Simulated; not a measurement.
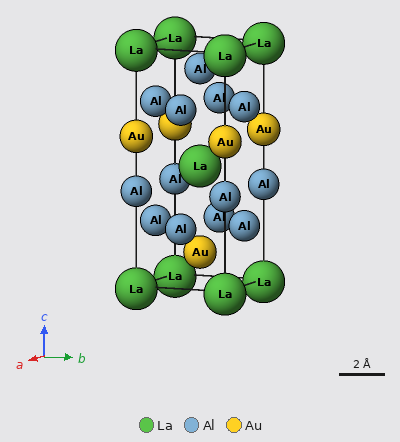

The input geometry (spheres-only view of the cell 2 times as large as that of the calculation, set on its symmetry axes, seen slightly off an axis).

LaAl₃Au: geometry relaxation

System: LaAl₃Au (I4mm, 5 atoms in the cell).
Method: DFT r2SCAN, scalar-relativistic, plane waves, PAW, no spin polarisation.

The structure derives from a Materials Project entry.

Log:
```
basis.fft_grid_basis auto: the FFT boxes are laid along the combinations [[1, 0, 1], [0, 1, 1], [0, 0, 1]] of the cell's own vectors, 4.375, 4.375 and 6.262 Å long. The dense box has 32×32×48 points. Along the cell's own vectors, as sized, it would have 48×48×48, 2.25 times as many. Of the 8 symmetry operations that the crystal satisfies within crystal.symmetry.tolerance (time reversal apart; of a slab, those that keep its plane) the dense box along the cell's own vectors carries 8, and the one as laid loses 6 of those. basis.fft_grid_basis: typed keeps the cell's own vectors: state it where this run's energies or levels are differenced outside the engine with another run's, or held beside a run that keeps those vectors.
Engine: dft, x86_64-unknown-linux-gnu
Pseudopotentials: kind: paw
Pseudopotential: La, paw, valence charge 11, recommended cutoff 500 eV (meta_gga), La.paw
Pseudopotential: Al, paw, valence charge 3, recommended cutoff 500 eV (meta_gga), Al.paw
Pseudopotential: Au, paw, valence charge 19, recommended cutoff 500 eV (meta_gga), Au.paw
Functional definition: r2SCAN
  parameter k0 = 0.174
  parameter k1 = 0.065
  parameter a1 = 4.9479
  exchange = r2scan_x(k0 = k0, k1 = k1, a1 = a1)
  correlation = r2scan_c
Crystal: 5 atoms, lattice volume = 104.226 Å³
Basis set: ecut = 500 eV, 2619 PW (Γ), FFT grids on a1+a3, a2+a3, a3, exchange–correlation on 128×128×192 points (64 copies of the dense FFT grid, shifted against one another)
Bands: 25, of which v1, the nominal top of the filled ones, is band 20 counted from 1 (19 counted from 0)
Symmetry: 8 space group operations
Space group: I4mm (ITA 107), of the structure as read, at distance tolerance 4.7e-5 Å
k-points: 163 of 1728 (time reversal used)
Non-local potential: La, projectors of the file, l = 0: 3, l = 1: 2, l = 2: 2, l = 3: 3
Non-local potential: Al, projectors of the file, l = 0: 2, l = 1: 2, l = 2: 1
Non-local potential: Au, projectors of the file, l = 0: 3, l = 1: 2, l = 2: 2, l = 3: 1
PAW form: soft (Blöchl's): semilocal exchange-correlation on the pseudo side does not see the compensation charge
PAW frozen core: La, regenerated for the run's functional (the file was generated under x = pbe(κ = 0.804, μ = 0.2195149727645171), c = pbe(β = 0.06672455060314922))
PAW frozen core: Al, regenerated for the run's functional (the file was generated under x = pbe(κ = 0.804, μ = 0.2195149727645171), c = pbe(β = 0.06672455060314922))
PAW frozen core: Au, regenerated for the run's functional (the file was generated under x = pbe(κ = 0.804, μ = 0.2195149727645171), c = pbe(β = 0.06672455060314922))
PAW one-centre angular grid: La, 974 points (default); XC on 160 Gauss nodes
PAW one-centre angular grid: Al, 302 points (default); XC on 160 Gauss nodes
PAW one-centre angular grid: Au, 590 points (default); XC on 160 Gauss nodes
Initial density: superposition of atomic densities (neutral atoms: chi_scale 0, normalization atom), corrected by the library's trained network
Initial wavefunctions: pseudopotential atomic-orbital guess
Functional: x = r2scan, c = r2scan; τ floored in thin density (d = 2e-4 eV/Å³)
SCF iter   1: F=—  HF=-21052.967355 eV  |F-HF|=—  |Δ(HF+E_count)|=         —  Δρ=9.23e-3  dr2=1.82e-1  dr2_τ=4.13e-2  ethr=1.77e-3  ⟨swp⟩=6.3  Hψ=19823  notcnv=0
preconditioner: auto → Kerker (q_TF=auto, 2.316 Å⁻¹)  [metal: Δε(μ)=0.016 eV  Ē_g=9.307 eV  σ=0.050 eV  W_gap=0.18  n_scr=24 (ndim 8)  ℏωp=19.6 eV  f_vac=0.000  D(μ)=0.70/eV (n_scr^D=0)]
SCF iter   2: F=—  HF=-21053.030135 eV  |F-HF|=—  |Δ(HF+E_count)|=   6.28e-2  Δρ=3.96e-3  dr2=3.68e-2  dr2_τ=3.11e-3  ethr=4.66e-4  ⟨swp⟩=3.1  Hψ=8115  notcnv=0  defer=220
SCF iter   3: F=—  HF=-21053.025326 eV  |F-HF|=—  |Δ(HF+E_count)|=   4.81e-3  Δρ=1.67e-3  dr2=5.76e-3  dr2_τ=1.95e-4  ethr=9.44e-5  ⟨swp⟩=3.9  Hψ=6944  notcnv=0  defer=220
SCF iter   4: F=—  HF=-21053.024997 eV  |F-HF|=—  |Δ(HF+E_count)|=   3.29e-4  Δρ=4.33e-4  dr2=2.51e-4  dr2_τ=7.54e-6  ethr=1.48e-5  ⟨swp⟩=2.9  Hψ=7264  notcnv=0  defer=220
SCF iter   5: F=—  HF=-21053.025052 eV  |F-HF|=—  |Δ(HF+E_count)|=   5.49e-5  Δρ=1.00e-4  dr2=1.39e-5  dr2_τ=6.95e-7  ethr=6.43e-7  ⟨swp⟩=2.0  Hψ=6222  notcnv=0  defer=220
SCF iter   6: F=—  HF=-21053.025058 eV  |F-HF|=—  |Δ(HF+E_count)|=   5.77e-6  Δρ=2.58e-5  dr2=1.58e-6  dr2_τ=8.80e-8  ethr=3.57e-8  ⟨swp⟩=2.0  Hψ=6457  notcnv=0  defer=219
SCF iter   7: F=—  HF=-21053.025058 eV  |F-HF|=—  |Δ(HF+E_count)|=   1.34e-7  Δρ=8.96e-6  dr2=1.73e-7  dr2_τ=1.96e-9  ethr=4.04e-9  ⟨swp⟩=2.0  Hψ=5441  notcnv=0  defer=219
SCF iter   8: F=-21053.025058 eV  HF=-21053.025058 eV  |F-HF|=1.28e-9  |Δ(HF+E_count)|=   1.25e-7  Δρ=2.30e-6  dr2=1.23e-8  dr2_τ=3.39e-10  ethr=2.56e-10  ⟨swp⟩=11.7  Hψ=19793  notcnv=0
SCF 1 converged in 8 iterations: F = -21053.025058 eV  dr2 = 1.23e-8
  greatest PAW one-centre occupation: 1.003 electrons in one spin orbital (limit 2), on the Au atom at site 4 (counted from 0), in its partial waves of l = 0
relax step   1: F+E_penalty+E_count = -21053.02505784 eV  Δ(F+E_penalty+E_count) = +0.000e0 eV  max|allowed force component| = 7.405e-3 eV/Å  Δτ_max = 0.0000 Å  P = +0.002 GPa  Ω = 104.226 Å³  fix = [volume]  reactions: volume +0.002 GPa  (8 SCF iters, dr2 threshold 1.00e-7 eV, accepted)
Initial density: handed on by an earlier stage of this run
Initial wavefunctions: pseudopotential atomic-orbital guess (no wavefunctions were taken with the density)
iter 1 solved again at ethr=3.94e-7 eV; its pass at ethr=3.10e-3 eV (dr2=1.54e-4 eV) is discarded
SCF iter   1: F=—  HF=-21053.025058 eV  |F-HF|=—  |Δ(HF+E_count)|=         —  Δρ=2.30e-6  dr2=1.00e-8  dr2_τ=2.70e-10  ethr=3.94e-7  ⟨swp⟩=3.2  Hψ=29951  notcnv=0
eigensolver tolerance schedule: the retry pair's looser diagonalisation over-reported the residual by 15374.65 of it (diagonalisation noise at an unbounded share of the residual, at the tolerance the schedule requests for it); recorded, not acted on — ethr = c·dr2/N_el stays at c = 1.0e-1
preconditioner: auto → Kerker (q_TF=auto, 2.316 Å⁻¹)  [metal: Δε(μ)=0.040 eV  Ē_g=9.022 eV  σ=0.050 eV  W_gap=0.41  n_scr=24 (ndim 8)  ℏωp=19.6 eV  f_vac=0.000  D(μ)=0.70/eV (n_scr^D=0)]
SCF iter   2: F=—  HF=-21053.025058 eV  |F-HF|=—  |Δ(HF+E_count)|=   3.09e-7  Δρ=1.94e-6  dr2=8.74e-9  dr2_τ=6.27e-10  ethr=2.56e-11  ⟨swp⟩=3.2  Hψ=9679  notcnv=0
SCF iter   3: F=—  HF=-21053.025058 eV  |F-HF|=—  |Δ(HF+E_count)|=   1.23e-9  Δρ=1.16e-6  dr2=2.92e-9  dr2_τ=6.77e-11  ethr=2.24e-11  ⟨swp⟩=2.5  Hψ=5915  notcnv=0
SCF iter   4: F=—  HF=-21053.025058 eV  |F-HF|=—  |Δ(HF+E_count)|=   1.92e-9  Δρ=7.31e-7  dr2=7.78e-10  dr2_τ=1.84e-10  ethr=7.48e-12  ⟨swp⟩=2.0  Hψ=6329  notcnv=0
SCF iter   5: F=—  HF=-21053.025058 eV  |F-HF|=—  |Δ(HF+E_count)|=  5.82e-11  Δρ=4.93e-7  dr2=3.69e-10  dr2_τ=7.28e-11  ethr=2.00e-12  ⟨swp⟩=2.1  Hψ=5027  notcnv=0
SCF iter   6: F=-21053.025058 eV  HF=-21053.025058 eV  |F-HF|=5.09e-11  |Δ(HF+E_count)|=  4.37e-11  Δρ=1.84e-7  dr2=4.85e-11  dr2_τ=1.04e-11  ethr=1.00e-12  ⟨swp⟩=4.8  Hψ=14308  notcnv=0
SCF 2 converged in 6 iterations: F = -21053.025058 eV  dr2 = 4.85e-11
relax step   2: F+E_penalty+E_count = -21053.02505785 eV  Δ(F+E_penalty+E_count) = -4.544e-9 eV  max|allowed force component| = 7.431e-3 eV/Å  Δτ_max = 0.0000 Å  P = +0.002 GPa  Ω = 104.226 Å³  fix = [volume]  reactions: volume +0.002 GPa  stress off target by 1.72e-2 GPa on what of the cell is left free  SCF on the basis re-selected at this cell (its energy is not comparable with the rows above)  (6 SCF iters)
```

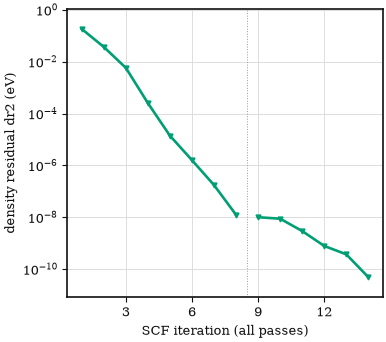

Convergence of the self-consistent field: density residual dr2 against the SCF iteration. The dotted lines part the SCF passes of the relaxation: geometry steps, rejected trials and re-solves on a re-selected basis. The passes take 8 and 6 iterations.

```
basis re-selected at this cell: Δ(F+E_penalty+E_count) = -4.544e-9 eV, ΔP = -0.000 GPa vs the last step (what re-selecting the basis moved, of the pressure what is left beyond the Pulay correction that the steps carried, after the strain that the cell walked since its last selection, with what the two solves' SCF thresholds leave and, on support functions, any second-order correction that the steps lacked; it is no measure of the basis error at this ecutwfc). This SCF's stress stands 1.72e-2 GPa from its target on what of the cell is left free (relax.cell.stress_tol is 1.00e-1 GPa) and its largest allowed force component is 7.43e-3 eV/Å (relax.f_tol is 1.00e-2 eV/Å): within both
SCF converged after 6 iterations
Free energy (F): -21053.025058 eV
Harris-Foulkes:  -21053.025058 eV  (|F-HF|=5.09e-11)
Internal energy: -21053.024187 eV  (E = F + TS)
E sigma→0 (E₀):  -21053.024622 eV
Entropy (-TS):   -0.000871 eV (-0.174 meV/atom)
Fermi energy:    10.878127 eV
--- Per-component energies (eV) ---
  E_band       = -426.889778
  E_kinetic    = 864.238654
  E_local      = -3590.541320  (includes V_loc(G=0)·N_el)
  E_nonlocal   = 193.374729
  E_hartree    = 1540.214189
  E_xc         = -462.063879
  E_vxc        = -563.771309  (∫ρ·V_xc dr)
  E_paw        = -16585.199149  (= ΣΔE_a)
  E_vpaw       = -444.148873  (= ΣTr[D̂ρ^β])
  E_aug_tail   = 0.000713  (compensation charges beyond the density's cutoff)
  E_vtau       = 33.528796  (kinetic-family band-sum trace: ∫τ·v_τ [+ j·A + Jᵃ·Aᵃ] dr)
  E_ewald      = -3012.759988
  E_core_change = -0.288135  (= ΣΔE_core)
  E_smearing   = -0.000871  (= −TS)
  E_closure    = -0.000000  (closes the sum)
  Σ components = -21053.025058   (vs F -21053.025058, Δ=0.00e0)
--- Forces (eV/Å), atoms counted from 1 ---
  atom   1  La     0.00000000     0.00000000     0.00444356
  atom   2  Al     0.00000000    -0.00000000    -0.00302944
  atom   3  Al    -0.00000000     0.00000000     0.00300741
  atom   4  Al     0.00000000    -0.00000000     0.00300741
  atom   5  Au    -0.00000000     0.00000000    -0.00743127
  max |Σ_I F_I| component: 2.32e-6 eV/Å
--- Stress (GPa, compression-positive) ---
       -0.006759      -0.000000       0.000000
       -0.000000      -0.006759      -0.000000
        0.000000       0.000000       0.019038
  P = ⅓ Tr σ = 0.0018 GPa (0.018 kbar)
--- Band table (eV; the first three rows and the last of 163) ---
  k-point 0: bands = ["-98.0566", "-48.8856", "-48.8273", "-48.8273", "-22.8524", "-6.2696", "-6.0650", "-6.0650", "1.1088", "4.5308", "4.6429", "4.9842", "4.9842", "5.4993", "6.9696", "7.3059", "9.2818", "9.2818", "9.5557", "12.1686", "12.1686", "12.4754", "12.7552", "13.2310", "13.2606"]
  k-point 1: bands = ["-98.0566", "-48.8856", "-48.8273", "-48.8273", "-22.8507", "-6.2647", "-6.0851", "-6.0790", "1.2399", "4.5359", "4.6572", "4.9374", "4.9742", "5.4863", "6.9092", "7.3474", "8.6583", "9.4628", "10.0955", "11.4562", "11.9824", "12.7821", "12.8384", "13.2303", "13.2461"]
  k-point 2: bands = ["-98.0566", "-48.8856", "-48.8274", "-48.8274", "-22.8463", "-6.2523", "-6.1347", "-6.1171", "1.6098", "4.5109", "4.6972", "4.8698", "4.9909", "5.4326", "6.6627", "7.5831", "8.0152", "9.6373", "10.2217", "10.3716", "12.3521", "12.8932", "13.1459", "13.2015", "13.2113"]
  k-point 162: bands = ["-98.0566", "-48.8856", "-48.8273", "-48.8273", "-22.8519", "-6.3175", "-6.0665", "-6.0665", "2.0148", "3.7791", "4.4746", "4.8867", "5.0236", "5.0236", "5.5090", "9.3785", "9.3785", "9.6878", "11.4295", "11.7993", "12.0761", "12.0761", "12.8323", "13.0495", "13.1682"]
--- Relaxed structure (1 steps of the walk, 1 accepted, 1 SCFs on fresh bases) ---
  F+E_penalty+E_count = -21053.02505785 eV   max|allowed force component| = 7.431e-3 eV/Å   (the final SCF, on the basis selected at the relaxed cell)
  cell:  # Å, volume = 104.2261 Å³
    - [-2.1876257244, 2.1876257244, 5.4446551069]
    - [2.1876257244, -2.1876257244, 5.4446551069]
    - [2.1876257244, 2.1876257244, -5.4446551069]
  atoms:
    - { symbol: La, position: [0.9891922567999999, 0.9891922567999999, 0.0] }
    - { symbol: Al, position: [0.3981787601, 0.3981787601, 0.0] }
    - { symbol: Al, position: [0.25000862970000004, 0.7500086296999999, 0.49999999999999994] }
    - { symbol: Al, position: [0.7500086296999999, 0.25000862970000004, 0.49999999999999994] }
    - { symbol: Au, position: [0.6286107236, 0.6286107236, 0.0] }
```

Trajectory as extended XYZ (Å, eV, eV/Å), 2 frames, from step=1 to step=2:
```
5
Lattice="-2.1876 2.1876 5.4447 2.1876 -2.1876 5.4447 2.1876 2.1876 -5.4447" Properties=species:S:1:pos:R:3:forces:R:3 step=1 energy=-21053.02506 pressure_GPa=0.00
La    0.0000    0.0000   10.7716    0.0000   0.0000   0.0044
Al    0.0000    0.0000    4.3359    0.0000   0.0000  -0.0030
Al    2.1876    0.0000    2.7224    0.0000   0.0000   0.0030
Al    0.0000    2.1876    2.7224    0.0000   0.0000   0.0030
Au    0.0000    0.0000    6.8451    0.0000   0.0000  -0.0074
5
Lattice="-2.1876 2.1876 5.4447 2.1876 -2.1876 5.4447 2.1876 2.1876 -5.4447" Properties=species:S:1:pos:R:3:forces:R:3 step=2 energy=-21053.02506 pressure_GPa=0.00
La    0.0000    0.0000   10.7716    0.0000   0.0000   0.0044
Al    0.0000    0.0000    4.3359    0.0000   0.0000  -0.0030
Al    2.1876    0.0000    2.7224    0.0000   0.0000   0.0030
Al    0.0000    2.1876    2.7224    0.0000   0.0000   0.0030
Au    0.0000    0.0000    6.8451    0.0000   0.0000  -0.0074
```

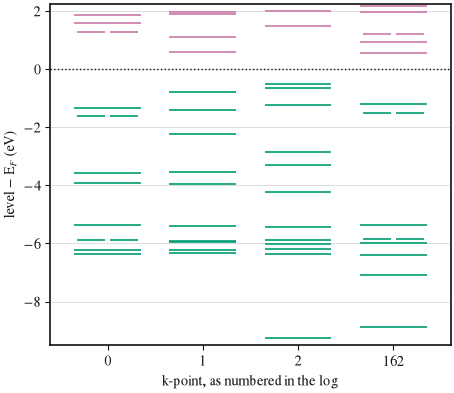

Kohn–Sham levels near the Fermi level (dotted) at the few k-points that the log prints; levels within 0.02 eV of each other stand side by side. The system is metallic on the full mesh.

The run was set up as follows.

The input:
```yaml
crystal:
  lattice:
    - [-2.1876257244, 2.1876257244, 5.4446551069]
    - [2.1876257244, -2.1876257244, 5.4446551069]
    - [2.1876257244, 2.1876257244, -5.4446551069]
  atoms:
    - { symbol: La, position: [0.9891922568, 0.9891922568, 0.0] }
    - { symbol: Al, position: [0.3981787601, 0.3981787601, 0.0] }
    - { symbol: Al, position: [0.2500086297, 0.7500086297, 0.5] }
    - { symbol: Al, position: [0.7500086297, 0.2500086297, 0.5] }
    - { symbol: Au, position: [0.6286107236, 0.6286107236, 0.0] }
basis:
  ecutwfc: 500
  ecutrho_ratio: 4
kpoints:
  mp_grid: { grid: [12, 12, 12] }
hamiltonian:
  xc: r2scan
scf:
  occupations: { method: gaussian, width: 0.05 }
output:
  forces: true
  stress: true
  eigenvalues: true
relax:
  f_tol: 0.01
  max_steps: 40
  cell: { stress_tol: 0.1, fix: [volume] }
```

Launched with:
```bash
dft run input.yaml --threads 4 --pin off --max-ram 10240MiB --backend cpu --events-out ev --progress --plain --runs-dir out
```

Summary:

```tsv
quantity	value
outcome	converged
space group (tolerance 0.01 Å)	I4mm (107)
electrons treated	39
free energy	−21053.0251 eV
Fermi energy	10.878 eV
gap on the k-point mesh	none (metallic)
pressure	0.00 GPa
final volume	104.23 Å³
largest force (length of the vector) at the end	0.007 eV/Å
final cell	a = 6.262 Å, b = 6.262 Å, c = 6.262 Å, α = 139.11°, β = 139.11°, γ = 59.21°
hardware	4 threads of Intel Xeon @ 2.50GHz (Skylake/Cascade Lake), 64 GiB of memory available, shared host
wall time	50 s (CPU time 3.2 min)
peak memory	0.97 GiB
```

Notes:

Spin–orbit coupling is left out, which matters for Au.
